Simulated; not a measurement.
# CH4F2Si: nudged elastic band

CH4F2Si, computed with RKS PBE0-D4/def2-SVP.

Figures and captions count atoms from 1; the log counts them from 0 in places.

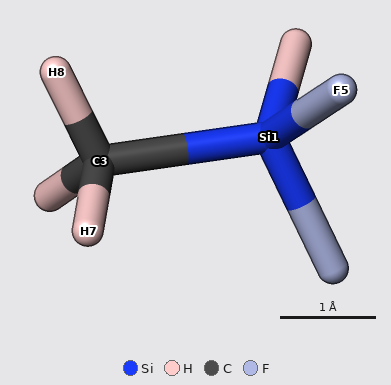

Fig. 1: The starting structure (stick view, seen at a tilt; atoms are numbered from 1 in the order of the input). Bond lengths as drawn: C–H 1.09 Å, C–Si 1.84 Å, F–Si 1.59 Å and H–Si 1.48 Å.

**Input**
```yaml
crystal:
  periodic: [false, false, false]
  atoms:
    - {symbol: Si, position_ang: [-0.422714, -0.074637, 0.736087]}
    - {symbol: H, position_ang: [0.120523, -1.034056, 1.719048]}
    - {symbol: C, position_ang: [0.528122, 0.046379, -0.834298]}
    - {symbol: H, position_ang: [0.559089, -0.921999, -1.339645]}
    - {symbol: F, position_ang: [-0.485759, 1.350935, 1.439236]}
    - {symbol: F, position_ang: [-1.923646, -0.501051, 0.426354]}
    - {symbol: H, position_ang: [0.068804, 0.772184, -1.509558]}
    - {symbol: H, position_ang: [1.555481, 0.362245, -0.637123]}
basis:
  gaussian: {orbitals: def2-SVP}
hamiltonian: {xc: pbe0, dispersion: d4}
neb:
  images: 5
  climbing: true
  max_iterations: 40
  initial_path: idpp
  final_atoms:
    - {symbol: Si, position_ang: [-0.452478, 0.540044, 0.199024]}
    - {symbol: H, position_ang: [0.142362, -1.951898, 1.555317]}
    - {symbol: C, position_ang: [0.362594, 0.766079, -1.244317]}
    - {symbol: H, position_ang: [0.528795, -1.906175, 0.914553]}
    - {symbol: F, position_ang: [0.022466, 0.992896, 1.629887]}
    - {symbol: F, position_ang: [-1.864970, -0.128473, 0.388715]}
    - {symbol: H, position_ang: [-0.064630, 0.430813, -2.179078]}
    - {symbol: H, position_ang: [1.325760, 1.256712, -1.264001]}
```

Machine: 2 threads of AMD EPYC, 15 GiB of memory available, shared host.

Run as:
```bash
dft run in.yaml --threads 2 --pin off --events-out ev --progress --plain --max-ram 4352MiB
```

**The program's output**
```
Functional definition: PBE0
  name "PBE0"
  cite "Adamo & Barone, J. Chem. Phys. 110, 6158 (1999) doi:10.1063/1.478522"
  cite "Perdew, Burke & Ernzerhof, Phys. Rev. Lett. 77, 3865 (1996) doi:10.1103/PhysRevLett.77.3865"
  parent pbe
  parameter a = 0.25
  parameter kappa = 0.804
  parameter beta = 0.06672455060314922
  exchange = (1 - a)*pbe_x(kappa = kappa, mu = beta*pi^2/3) + a*exact_x
  correlation = pbe_c(beta = beta)
823 factors; integrals over basis functions are off by at most 3.3e-4 eV
mean field evaluation 1: about -14394.4981 eV, gradient 5.2e1 eV
mean field evaluation 2: about -14392.6766 eV, gradient 6.1e1 eV
mean field evaluation 4: about -14399.7327 eV, gradient 1.6e0 eV
mean field evaluation 8: about -14399.7457 eV, gradient 2.1e-2 eV
mean field -14399.74567169 eV, -529.1808929366 hartree, gradient 7.8e-5 eV, S^2 0.000000; 0 other end points of the search recorded, 0 dependent functions left out
the calculation of the forces begins
reference -14399.74569488 eV, -529.1808937888 hartree; 21, 21 occupied and 59, 59 virtual orbitals, 823 factors
822 factors; integrals over basis functions are off by at most 5.6e-4 eV
mean field evaluation 16: about -14378.1229 eV, gradient 7.8e1 eV
mean field -14396.45584555 eV, -529.0599940556 hartree, gradient 5.6e-5 eV, S^2 0.000000; 0 other end points of the search recorded, 0 dependent functions left out
[... from here on the field's lines of each further geometry are left out, up to the last ...]
WARN: NEB end point (image 0): max|allowed force component| = 9.517e-1 eV/Å (the criterion of neb.relax_end_points is 1.000e-2). That is over neb.f_tol: it is no minimum, so the barrier can be far off. Relax it first
WARN: NEB end point (image 6): max|allowed force component| = 1.044e0 eV/Å (the criterion of neb.relax_end_points is 1.000e-2). That is over neb.f_tol: it is no minimum, so the barrier can be far off. Relax it first
NEB iter   1: max|band force component| = 4.332e0 eV/Å  barrier→ = 6.8673 eV  barrier← = 3.5821 eV  Δτ_max = 0.2000 Å  (177 SCF iters)
NEB iter   2: max|band force component| = 3.183e0 eV/Å  barrier→ = 5.4103 eV  barrier← = 2.1251 eV  Δτ_max = 0.2000 Å  (143 SCF iters)
NEB iter   3: max|band force component| = 4.949e0 eV/Å  barrier→ = 4.2690 eV  barrier← = 0.9837 eV  Δτ_max = 0.1016 Å  (140 SCF iters)
NEB iter   4: max|band force component| = 1.662e0 eV/Å  barrier→ = 3.8464 eV  barrier← = 0.5612 eV  Δτ_max = 0.2000 Å  (132 SCF iters)
NEB iter   5: max|band force component| = 2.004e0 eV/Å  barrier→ = 3.5743 eV  barrier← = 0.2890 eV  Δτ_max = 0.1005 Å  (138 SCF iters)
NEB iter   6: max|band force component| = 4.817e-1 eV/Å  barrier→ = 3.5727 eV  barrier← = 0.2875 eV  CI = image 4  Δτ_max = 0.1993 Å  (129 SCF iters)
NEB iter   7: max|band force component| = 1.491e0 eV/Å  barrier→ = 3.8868 eV  barrier← = 0.6016 eV  CI = image 4  Δτ_max = 0.0999 Å  (137 SCF iters)
NEB iter   8: max|band force component| = 8.575e-1 eV/Å  barrier→ = 3.9476 eV  barrier← = 0.6624 eV  CI = image 4  Δτ_max = 0.0995 Å  (129 SCF iters)
NEB iter   9: max|band force component| = 7.294e-1 eV/Å  barrier→ = 3.9324 eV  barrier← = 0.6472 eV  CI = image 4  Δτ_max = 0.0388 Å  (132 SCF iters)
NEB iter  10: max|band force component| = 2.371e-1 eV/Å  barrier→ = 3.9334 eV  barrier← = 0.6482 eV  CI = image 4  Δτ_max = 0.0258 Å  (125 SCF iters)
NEB iter  11: max|band force component| = 1.224e-1 eV/Å  barrier→ = 3.9309 eV  barrier← = 0.6456 eV  CI = image 4  Δτ_max = 0.0129 Å  (110 SCF iters)
NEB iter  12: max|band force component| = 3.595e-2 eV/Å  barrier→ = 3.9298 eV  barrier← = 0.6445 eV  CI = image 4  Δτ_max = 0.0210 Å  (121 SCF iters)
NEB iter  13: max|band force component| = 1.286e-1 eV/Å  barrier→ = 3.9293 eV  barrier← = 0.6441 eV  CI = image 4  Δτ_max = 0.0105 Å  (25 SCF iters)
NEB iter  14: max|band force component| = 9.900e-2 eV/Å  barrier→ = 3.9290 eV  barrier← = 0.6437 eV  CI = image 4  Δτ_max = 0.0210 Å  (110 SCF iters)
NEB iter  15: max|band force component| = 3.924e-2 eV/Å  barrier→ = 3.9287 eV  barrier← = 0.6435 eV  CI = image 4  Δτ_max = 0.0187 Å  (117 SCF iters)
NEB iter  16: max|band force component| = 1.223e-1 eV/Å  barrier→ = 3.9285 eV  barrier← = 0.6433 eV  CI = image 4  Δτ_max = 0.0420 Å  (25 SCF iters)
the calculation of the forces begins
reference -14396.46042629 eV, -529.0601623949 hartree; 21, 21 occupied and 59, 59 virtual orbitals, 825 factors
these checks for a lower state are left out or cut short: stability, starts, cluster_reference, orbital_swaps, neighbouring_geometries, increment
825 factors; integrals over basis functions are off by at most 5.5e-4 eV
mean field evaluation 928: about -14396.4547 eV, gradient 2.0e-1 eV
mean field -14396.47204597 eV, -529.0605894101 hartree, gradient 1.5e-6 eV, S^2 0.000000; 0 other end points of the search recorded, 0 dependent functions left out
the calculation of the forces begins
reference -14396.47206898 eV, -529.0605902556 hartree; 21, 21 occupied and 59, 59 virtual orbitals, 825 factors
NEB iter  17: max|band force component| = 2.435e-2 eV/Å  barrier→ = 3.9283 eV  barrier← = 0.6431 eV  CI = image 4  CI's point: of a kind that is not told: the force calls were inconclusive, a negative curvature could not be distinguished from the path's own, the only one lies far off the path, or fixed occupations may fill a level only in part  Δτ_max = 0.0000 Å  (1106 SCF iters)
```

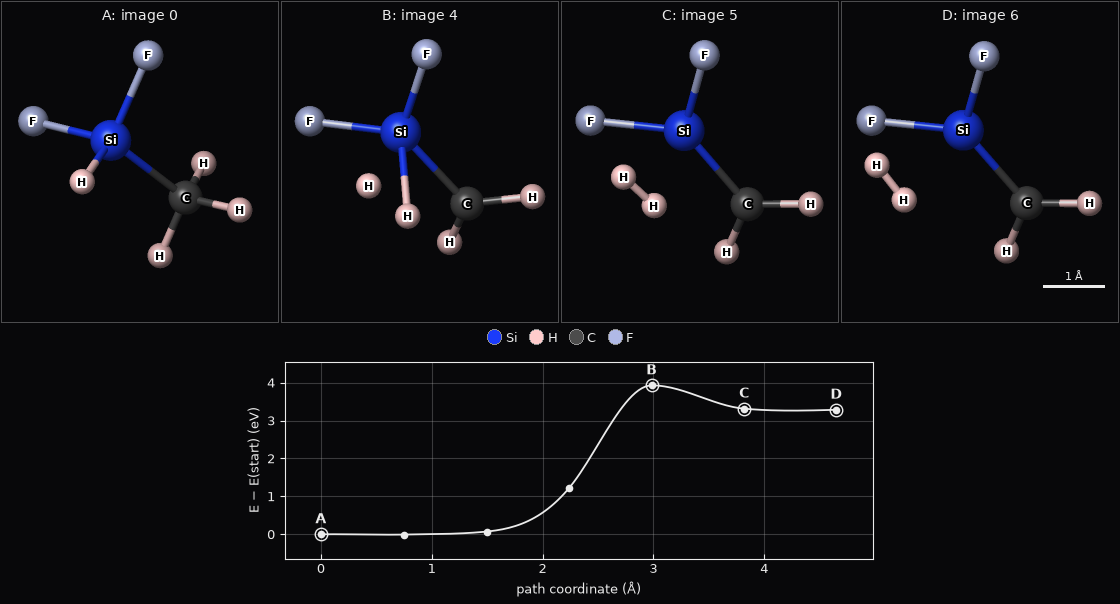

Fig. 2: Images of the last band (counted from 0; ball-and-stick, seen at a tilt) above the energy along the path; the line is a cubic interpolation that uses the forces. The highest image is number 4, 3.928 eV above the start and 0.643 eV above the end (the climbing image); the end lies 3.285 eV above the start. The path is 4.65 Å long. The band converged in 17 iterations. The end points carry forces over 0.1 eV/Å, so they aren't fully relaxed minima and the barriers are approximate.

```
Total energy: -14395.92121732 eV, -529.0403468307 hartree
Atom 0 at    -0.476015     0.176321     0.460057 Å, force    -0.011159     0.006468    -0.003934 eV/Å
Atom 1 at     0.137267    -1.435161     0.867016 Å, force    -0.002882     0.009154     0.013121 eV/Å
Atom 2 at     0.491230     0.460862    -0.932698 Å, force    -0.000462    -0.000171     0.014191 eV/Å
Atom 3 at     0.558457    -1.069721     0.078426 Å, force    -0.000171     0.004463    -0.020339 eV/Å
Atom 4 at    -0.159878     0.753730     1.919997 Å, force     0.011260    -0.007005    -0.001927 eV/Å
Atom 5 at    -1.995024    -0.326941     0.403121 Å, force    -0.000412    -0.005583    -0.002945 eV/Å
Atom 6 at     0.059137     0.351369    -1.932593 Å, force     0.004147    -0.006916     0.001137 eV/Å
Atom 7 at     1.384725     1.089541    -0.863224 Å, force    -0.000322    -0.000411     0.000697 eV/Å
Dipole moment:     0.129780    -0.105042    -0.077797 e Å
```

**The last band as extended XYZ (Å, eV, eV/Å)**
```
8
Properties=species:S:1:pos:R:3:forces:R:3 image=0 energy=-14399.84953
Si   -0.4227   -0.0746    0.7361    0.8427  -0.5641  -0.1623
H     0.1205   -1.0341    1.7190    0.0632  -0.0859   0.0675
C     0.5281    0.0464   -0.8343   -0.0734  -0.0244   0.1489
H     0.5591   -0.9220   -1.3396    0.0125  -0.2449  -0.1397
F    -0.4858    1.3509    1.4392   -0.0402   0.9104   0.4321
F    -1.9236   -0.5011    0.4264   -0.9517  -0.2629  -0.2101
H     0.0688    0.7722   -1.5096   -0.1199   0.1891  -0.1758
H     1.5555    0.3622   -0.6371    0.2667   0.0827   0.0395
8
Properties=species:S:1:pos:R:3:forces:R:3 image=1 energy=-14399.85643
Si   -0.4408   -0.0918    0.7271    0.0059  -0.0027   0.0029
H    -0.0578   -1.2157    1.6140    0.0059   0.0087   0.0154
C     0.5508    0.0526   -0.8272    0.0014  -0.0011   0.0008
H     0.8949   -0.9381   -1.1611   -0.0137  -0.0050  -0.0219
F    -0.3212    1.2742    1.5844   -0.0112   0.0079  -0.0116
F    -2.0066   -0.2658    0.3630    0.0010  -0.0148  -0.0042
H    -0.0541    0.4959   -1.6325    0.0003   0.0232   0.0093
H     1.4347    0.6886   -0.6676    0.0105  -0.0163   0.0093
8
Properties=species:S:1:pos:R:3:forces:R:3 image=2 energy=-14399.77693
Si   -0.4871   -0.0828    0.6925    0.0128  -0.0632   0.0459
H    -0.1793   -1.3791    1.3368   -0.0986  -0.0251   0.1544
C     0.5632    0.1219   -0.8146   -0.0060  -0.0626   0.0219
H     1.1081   -0.8333   -0.8375    0.2120   0.0049  -0.2723
F    -0.2348    1.0830    1.7822   -0.0174   0.0532  -0.0450
F    -2.0644   -0.0675    0.3425    0.0049   0.0610  -0.0294
H    -0.0024    0.2190   -1.7528   -0.0546   0.0243   0.0634
H     1.2967    0.9388   -0.7489   -0.0532   0.0074   0.0610
8
Properties=species:S:1:pos:R:3:forces:R:3 image=3 energy=-14398.62465
Si   -0.5035   -0.0049    0.6196   -0.1144  -1.0268   0.8837
H    -0.0034   -1.3818    0.9954   -0.5646   0.2354   0.5318
C     0.5384    0.2665   -0.8422    0.1224  -0.8843   0.4542
H     0.7827   -0.8033   -0.3955    1.2541   1.4013  -2.5564
F    -0.2144    0.8891    1.9202   -0.1844   0.5526   0.0821
F    -2.0752   -0.2093    0.3677   -0.3779   0.4232  -0.0831
H     0.0944    0.2609   -1.8565    0.0198  -0.3125   0.4181
H     1.3809    0.9828   -0.8086   -0.1550  -0.3887   0.2695
8
Properties=species:S:1:pos:R:3:forces:R:3 image=4 energy=-14395.92119
Si   -0.4760    0.1763    0.4601   -0.0112   0.0065  -0.0039
H     0.1373   -1.4352    0.8670   -0.0029   0.0092   0.0131
C     0.4912    0.4609   -0.9327   -0.0005  -0.0002   0.0142
H     0.5585   -1.0697    0.0784   -0.0002   0.0045  -0.0203
F    -0.1599    0.7537    1.9200    0.0113  -0.0070  -0.0019
F    -1.9950   -0.3269    0.4031   -0.0004  -0.0056  -0.0029
H     0.0591    0.3514   -1.9326    0.0041  -0.0069   0.0011
H     1.3847    1.0895   -0.8632   -0.0003  -0.0004   0.0007
8
Properties=species:S:1:pos:R:3:forces:R:3 image=5 energy=-14396.53534
Si   -0.4916    0.3989    0.3273   -0.0040   0.0570  -0.0262
H     0.2081   -1.7647    1.0771    0.0149  -0.1137   0.0665
C     0.3976    0.7243   -1.0571   -0.0267   0.0814  -0.0396
H     0.5393   -1.4887    0.4368   -0.0087  -0.1386   0.1108
F    -0.0946    0.7508    1.8389    0.0108   0.0061  -0.0313
F    -1.9228   -0.3159    0.4100    0.0210   0.0078  -0.0216
H     0.0065    0.4564   -2.0396   -0.0025   0.0490  -0.0312
H     1.3574    1.2388   -0.9932   -0.0049   0.0510  -0.0276
8
Properties=species:S:1:pos:R:3:forces:R:3 image=6 energy=-14396.56428
Si   -0.4914    0.4859    0.2418    0.5601   0.2769  -0.9926
H     0.2919   -2.0598    1.3862   -0.2482  -0.0652   0.3965
C     0.3014    0.8932   -1.1739   -0.0919  -0.0617   0.1792
H     0.6724   -1.9313    0.7532    0.2547   0.0678  -0.4073
F    -0.0488    0.8510    1.7077    0.3046   0.2499   1.0436
F    -1.8492   -0.3004    0.3685   -0.9595  -0.5580   0.1026
H    -0.1013    0.6068   -2.1354   -0.1386  -0.1011  -0.3313
H     1.2250    1.4547   -1.1481    0.3187   0.1914   0.0094
```

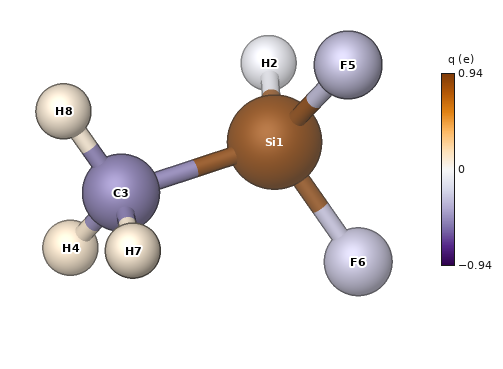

Fig. 3: Mulliken charges, as the colour of each atom (ball-and-stick view, seen at a tilt; atoms are numbered from 1 in the order of the input). By element: Si +0.90, H −0.10 to +0.14, C −0.53 and F −0.31 e.

**Results in brief**

- outcome: converged
- highest image above the start: 3.928 eV
- highest image above the end: 0.643 eV
- dipole moment (one image of the band): 0.88 D
- wall time: 72 s (CPU time 2.3 min)
- peak memory: 0.41 GiB
